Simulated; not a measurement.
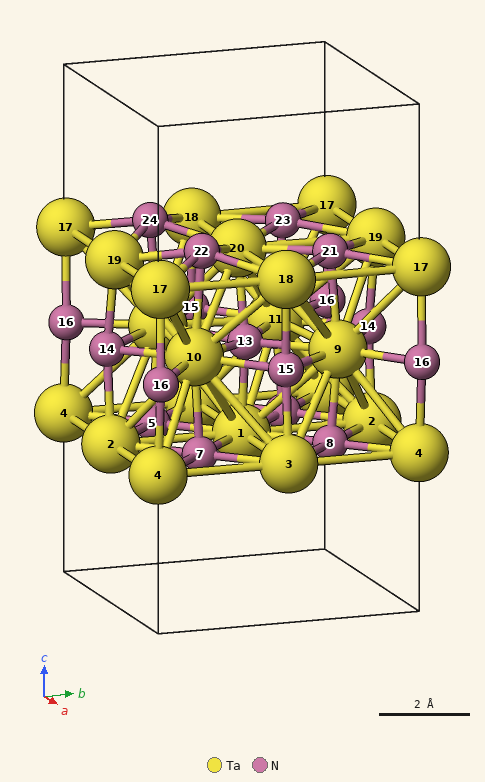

Figure 1. The structure (ball-and-stick view of the cell of the calculation, with the vacuum cut short, seen slightly off an axis; atoms are numbered from 1 in the order of the input). An atom can appear more than once, as a periodic image.

TaN: single-point calculation (part 1 of 2)

System: TaN (slab, 24 atoms in the cell).
Method: DFT PBE+D3(BJ), scalar-relativistic, plane waves, PAW, no spin polarisation.

The structure derives from an entry of the Crystallography Open Database. It belongs to a series of runs on one base structure; here: the slab at its places in the relaxed adsorbed structure. Figures and captions count atoms from 1; the log counts them from 0 in places.

### The program's output
```
Engine: dft, x86_64-unknown-linux-gnu
Pseudopotentials: kind: paw
Pseudopotential: Ta, paw, valence charge 13, recommended cutoff 420 eV (normal), Ta.paw
Pseudopotential: N, paw, valence charge 5, recommended cutoff 420 eV (normal), N.paw
Functional definition: PBE
  parameter kappa = 0.804
  parameter beta = 0.06672455060314922
  exchange = pbe_x(kappa = kappa, mu = beta*pi^2/3)
  correlation = pbe_c(beta = beta)
Crystal: 24 atoms, lattice volume = 950.748 Å³
Basis set: ecut = 420 eV, 18647 PW (Γ), exchange–correlation on 90×90×360 points (8 copies of the dense FFT grid, shifted against one another)
Bands: 132, of which v1, the nominal top of the filled ones, is band 108 counted from 1 (107 counted from 0)
Symmetry: 1 space group operations
Space group: P1 (ITA 1), of the structure as read, at distance tolerance 9.8e-5 Å
k-points: 5 of 9 (time reversal used)
Non-local potential: Ta, projectors of the file, l = 0: 3, l = 1: 2, l = 2: 2, l = 3: 1
Non-local potential: N, projectors of the file, l = 0: 2, l = 1: 2, l = 2: 1
PAW form: soft (Blöchl's): semilocal exchange-correlation on the pseudo side does not see the compensation charge
PAW one-centre angular grid: Ta, 590 points (default); XC on 64 Gauss nodes
PAW one-centre angular grid: N, 110 points (default); XC on 64 Gauss nodes
Initial density: superposition of atomic densities (neutral atoms: chi_scale 0, normalization atom), corrected by the library's trained network
Initial wavefunctions: pseudopotential atomic-orbital guess
Functional: x = pbe(κ = 0.804, μ = 0.2195149727645171), c = pbe(β = 0.06672455060314922)
SCF iter   1: F=—  HF=-123816.814251 eV  |F-HF|=—  |Δ(HF+E_count)|=         —  Δρ=8.72e-3  dr2=8.14e0  ethr=1.77e-3  p=0.150 e·Å  D=2.85e-2 V/Å  ΔV_dip=-0.70 eV  dr2_dipole=2.07e0  V_vac-E_F(+/−)=2.88/3.59 eV  ⟨swp⟩=9.6  Hψ=3582  notcnv=0
efield: sawtooth ramp at fractional position 0.8980 (placed from the atoms, in the widest stretch of the axis that holds none; the zero of the levels goes with the place), width 0.0400; the density the first Hamiltonian is built on has a dipole p = 0.150 e·Å; the dipole correction subtracts the counter field D = 2.85e-2 V/Å, which shifts the + side's vacuum level by -0.70 eV against the − side's; the planar-averaged density in the ramp window peaks in size at 2.1e-6 e/Å³
preconditioner: auto → LDOS  [insulator: Δε(μ)=0.128 eV  Ē_g=8.770 eV  σ=0.100 eV  W_gap=0.57  n_scr=148 (ndim 8)  ℏωp=13.2 eV  f_vac=0.659  D(μ)=7.52/eV (n_scr^D=28)  ε∞_Penn≈3.3  β→1.0]
SCF iter   2: F=—  HF=-123816.597001 eV  |F-HF|=—  |Δ(HF+E_count)|=   2.17e-1  Δρ=6.03e-3  dr2=3.54e0  ethr=1.77e-3  p=-0.022 e·Å  D=-4.13e-3 V/Å  ΔV_dip=0.10 eV  dr2_dipole=1.01e0  V_vac-E_F(+/−)=3.44/3.34 eV  ⟨swp⟩=3.2  Hψ=989  notcnv=0  defer=72
SCF iter   3: F=—  HF=-123816.413534 eV  |F-HF|=—  |Δ(HF+E_count)|=   1.83e-1  Δρ=9.34e-4  dr2=1.32e-2  ethr=1.64e-3  p=0.065 e·Å  D=1.23e-2 V/Å  ΔV_dip=-0.31 eV  dr2_dipole=9.49e-4  V_vac-E_F(+/−)=3.29/3.59 eV  ⟨swp⟩=2.0  Hψ=675  notcnv=0  defer=72
SCF iter   4: F=—  HF=-123816.427810 eV  |F-HF|=—  |Δ(HF+E_count)|=   1.43e-2  Δρ=7.00e-4  dr2=1.40e-2  ethr=6.11e-6  p=0.073 e·Å  D=1.38e-2 V/Å  ΔV_dip=-0.34 eV  dr2_dipole=4.80e-5  V_vac-E_F(+/−)=3.29/3.63 eV  ⟨swp⟩=3.2  Hψ=1303  notcnv=0  defer=71
SCF iter   5: F=—  HF=-123816.425973 eV  |F-HF|=—  |Δ(HF+E_count)|=   1.84e-3  Δρ=1.57e-4  dr2=4.97e-4  ethr=6.11e-6  p=0.077 e·Å  D=1.47e-2 V/Å  ΔV_dip=-0.36 eV  dr2_dipole=3.23e-5  V_vac-E_F(+/−)=3.29/3.65 eV  ⟨swp⟩=2.0  Hψ=825  notcnv=0  defer=71
SCF iter   6: F=—  HF=-123816.425969 eV  |F-HF|=—  |Δ(HF+E_count)|=   4.33e-6  Δρ=7.74e-5  dr2=1.71e-4  ethr=2.30e-7  p=0.082 e·Å  D=1.57e-2 V/Å  ΔV_dip=-0.39 eV  dr2_dipole=4.76e-5  V_vac-E_F(+/−)=3.29/3.68 eV  ⟨swp⟩=4.0  Hψ=1486  notcnv=0  defer=71
SCF iter   7: F=—  HF=-123816.425972 eV  |F-HF|=—  |Δ(HF+E_count)|=   3.19e-6  Δρ=2.56e-5  dr2=1.53e-5  ethr=7.92e-8  p=0.084 e·Å  D=1.61e-2 V/Å  ΔV_dip=-0.40 eV  dr2_dipole=2.89e-7  V_vac-E_F(+/−)=3.29/3.69 eV  ⟨swp⟩=2.0  Hψ=854  notcnv=0  defer=71
SCF iter   8: F=—  HF=-123816.425602 eV  |F-HF|=—  |Δ(HF+E_count)|=   3.70e-4  Δρ=7.91e-6  dr2=1.47e-6  ethr=7.10e-9  p=0.085 e·Å  D=1.62e-2 V/Å  ΔV_dip=-0.40 eV  dr2_dipole=4.36e-8  V_vac-E_F(+/−)=3.29/3.69 eV  ⟨swp⟩=3.6  Hψ=1279  notcnv=0  defer=70
SCF iter   9: F=—  HF=-123816.425603 eV  |F-HF|=—  |Δ(HF+E_count)|=   4.96e-7  Δρ=2.79e-6  dr2=1.60e-7  ethr=6.81e-10  p=0.085 e·Å  D=1.62e-2 V/Å  ΔV_dip=-0.40 eV  dr2_dipole=1.01e-8  V_vac-E_F(+/−)=3.29/3.69 eV  ⟨swp⟩=3.0  Hψ=1054  notcnv=0  defer=70
SCF iter  10: F=-123816.425603 eV  HF=-123816.425603 eV  |F-HF|=3.27e-8  |Δ(HF+E_count)|=   1.73e-7  Δρ=9.14e-7  dr2=1.55e-8  ethr=4.63e-11  p=0.085 e·Å  D=1.62e-2 V/Å  ΔV_dip=-0.40 eV  dr2_dipole=9.34e-10  V_vac-E_F(+/−)=3.29/3.69 eV  ⟨swp⟩=22.0  Hψ=3824  notcnv=0
SCF 1 converged in 10 iterations: F = -123816.425603 eV  dr2 = 1.55e-8
  greatest PAW one-centre occupation: 0.999 electrons in one spin orbital (limit 2), on the Ta atom at site 11 (counted from 0), in its partial waves of l = 0
```

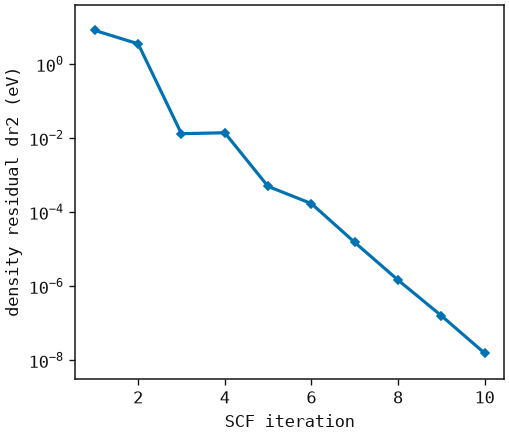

Figure 2. Convergence of the self-consistent field: density residual dr2 against the SCF iteration. The residual falls almost steadily, with no more than small rises.

```
SCF converged after 10 iterations
Free energy (F): -123816.425603 eV
Harris-Foulkes:  -123816.425603 eV  (|F-HF|=3.27e-8)
Internal energy: -123816.373647 eV  (E = F + TS)
E sigma→0 (E₀):  -123816.399625 eV
Entropy (-TS):   -0.051956 eV (-2.165 meV/atom)
Fermi energy:    3.229775 eV
Dipole field:    D = 0.016190 V/Å  (p = 0.085064 e·Å, saw-weighted, corrected)
Work function:   Φ+ = 3.2943 eV   Φ− = 3.6946 eV
Levels:          The Fermi level and band energies are counted from a zero that moves with the ramp; work functions are not
--- Per-component energies (eV) ---
  E_band       = -4399.830767
  E_kinetic    = 5966.816645
  E_local      = -258355.523434  (includes V_loc(G=0)·N_el)
  E_nonlocal   = 718.449150
  E_hartree    = 126111.998230
  E_xc         = -3343.518763
  E_vxc        = -3366.863953  (∫ρ·V_xc dr)
  E_paw        = -102287.523157  (= ΣΔE_a)
  E_vpaw       = -1587.313566  (= ΣTr[D̂ρ^β])
  E_aug_tail   = 0.002885  (compensation charges beyond the density's cutoff)
  E_efield     = 0.000689  (sawtooth field / dipole correction)
  E_vefield    = 0.585328  (∫n·V_field dr)
  E_ewald      = 107380.316837
  E_disp       = -7.392730  (pairwise vdW)
  E_smearing   = -0.051956  (= −TS)
  E_closure    = -0.000000  (closes the sum)
  Σ components = -123816.425603   (vs F -123816.425603, Δ=0.00e0)
--- Forces (eV/Å), atoms counted from 1 ---
  atom   1  Ta    -0.37751506     0.24880621     1.55490880
  atom   2  Ta     0.37145891    -0.25390687     1.53936895
  atom   3  Ta     0.35510025     0.27203433     1.38169867
  atom   4  Ta    -0.36563303    -0.25752051     1.39632508
  atom   5  N     -0.01797330     0.23727392    -0.92031852
  atom   6  N     -0.02135188     0.40120486    -2.08959513
  atom   7  N      0.03335292    -0.24020466    -0.89723804
  atom   8  N      0.01184006    -0.39926172    -2.07864892
  atom   9  Ta    -0.08080424    -0.05028193    -0.10243745
  atom  10  Ta    -0.01006796     0.02586280    -0.13264006
  atom  11  Ta     0.04571569     0.04009573    -0.10419967
  atom  12  Ta    -0.01005057    -0.00772639    -0.07019469
  atom  13  N     -0.00650775     0.03233302    -0.00327649
  atom  14  N      0.02010218    -0.04838426    -0.02359191
  atom  15  N     -0.00811095     0.04267357     0.28210093
  atom  16  N     -0.01501735    -0.03879064     0.23226029
  atom  17  Ta    -0.03548597     0.00708112    -0.29058865
  atom  18  Ta    -0.00909507    -0.02961188    -0.34254912
  atom  19  Ta     0.07313416    -0.08030106     0.00395437
  atom  20  Ta     0.05031616     0.06895658    -0.00816254
  atom  21  N      0.13997562     0.05397414     0.18993459
  atom  22  N      0.13874713    -0.05476808     0.11347711
  atom  23  N     -0.13807732    -0.04083889     0.23811756
  atom  24  N     -0.14405164     0.07129728     0.13141007
  max |Σ_I F_I| component: 1.15e-4 eV/Å
--- Band table (eV; the first three rows and the last of 5) ---
  k-point 0: bands = ["-66.2686", "-66.2498", "-66.2480", "-66.2299", "-65.9772", "-65.9575", "-65.9457", "-65.9244", "-65.5277", "-65.5100", "-65.3974", "-65.3794", "-33.1103", "-33.0985", "-33.0178", "-32.9920", "-32.9874", "-32.9676", "-32.9442", "-32.8396", "-32.8333", "-32.8238", "-32.7611", "-32.7430", "-32.7423", "-32.7344", "-32.7227", "-32.6218", "-32.6137", "-32.5869", "-32.5398", "-32.5388", "-32.3374", "-32.3314", "-32.3194", "-32.3171", "-32.2695", "-32.2448", "-32.2297", "-32.1582", "-32.0779", "-32.0707", "-32.0182", "-31.8973", "-31.8819", "-31.8757", "-31.8022", "-31.7825", "-14.8024", "-13.8497", "-13.6661", "-13.2090", "-13.1982", "-13.0763", "-12.8576", "-12.5747", "-12.0917", "-12.0755", "-11.5201", "-11.4989", "-6.1485", "-6.0527", "-5.8827", "-5.8718", "-4.9538", "-4.9533", "-4.0009", "-3.9259", "-3.7623", "-3.6509", "-3.6442", "-3.5799", "-3.4645", "-3.4484", "-3.3677", "-3.0647", "-2.9781", "-2.8135", "-2.7902", "-2.6781", "-2.6008", "-2.2534", "-2.2332", "-2.2077", "-2.1314", "-1.6982", "-1.6049", "-1.5391", "-1.5269", "-1.3608", "-1.1892", "-1.1078", "-0.4658", "-0.4376", "-0.4156", "-0.3471", "-0.1387", "-0.1266", "0.0594", "0.1059", "1.1769", "2.2965", "2.4976", "2.5060", "2.5368", "2.9180", "3.0003", "3.4376", "3.9151", "3.9354", "3.9574", "4.0534", "4.1487", "4.3245", "4.3808", "4.6419", "4.6433", "4.6768", "4.7715", "4.8031", "4.8248", "4.8547", "5.1485", "5.1578", "5.1634", "5.2346", "5.3446", "5.4202", "5.4813", "5.4985", "5.5895", "5.6315"]
  k-point 1: bands = ["-66.2638", "-66.2539", "-66.2442", "-66.2345", "-65.9736", "-65.9590", "-65.9451", "-65.9272", "-65.5271", "-65.5096", "-65.3976", "-65.3802", "-33.0688", "-33.0247", "-32.9964", "-32.9630", "-32.9549", "-32.9250", "-32.9003", "-32.8458", "-32.8212", "-32.7975", "-32.7555", "-32.7487", "-32.7266", "-32.7207", "-32.7039", "-32.6749", "-32.6630", "-32.6126", "-32.5802", "-32.5550", "-32.4369", "-32.3709", "-32.3135", "-32.2778", "-32.2715", "-32.2572", "-32.2517", "-32.1479", "-32.0756", "-32.0470", "-32.0170", "-31.9037", "-31.8815", "-31.8765", "-31.8588", "-31.8493", "-14.4145", "-13.6175", "-13.5596", "-13.3182", "-13.1221", "-12.9507", "-12.8620", "-12.5384", "-12.3925", "-12.3442", "-12.0003", "-11.7619", "-5.8683", "-5.2868", "-5.1499", "-4.9069", "-4.5081", "-4.3726", "-4.1547", "-4.1100", "-4.0513", "-3.7629", "-3.5102", "-3.4339", "-3.3478", "-3.2745", "-3.1118", "-3.0811", "-2.8952", "-2.8103", "-2.6342", "-2.6172", "-2.5686", "-2.4174", "-2.3683", "-2.2869", "-2.2772", "-2.2402", "-2.1013", "-2.0704", "-1.8899", "-1.7743", "-1.6257", "-1.5382", "-1.4993", "-1.4353", "-1.0301", "-0.8649", "0.0223", "0.1572", "0.8947", "1.2539", "1.6864", "1.9942", "2.0830", "2.4141", "2.4371", "2.4564", "2.7280", "2.9020", "3.0537", "3.1808", "3.3944", "3.4800", "3.6615", "3.8038", "4.4535", "4.5880", "4.6135", "4.6198", "4.7126", "4.7987", "4.8626", "4.9636", "5.0293", "5.3194", "5.4981", "5.8066", "5.8352", "5.8799", "5.9271", "6.0055", "6.1492", "6.2318"]
```

The PBE+D3(BJ) single point behind this (24 atoms in its input) took 17 s (wall time) on 4 threads of AMD EPYC 7R43 (Zen 3), with a peak memory of 2.5 GiB. Launch command: `dft run input.yaml --threads 4 --pin off --max-ram 10240MiB --backend cpu --events-out ev --progress --plain --runs-dir out`. The host was shared with other jobs. The program was a development build.
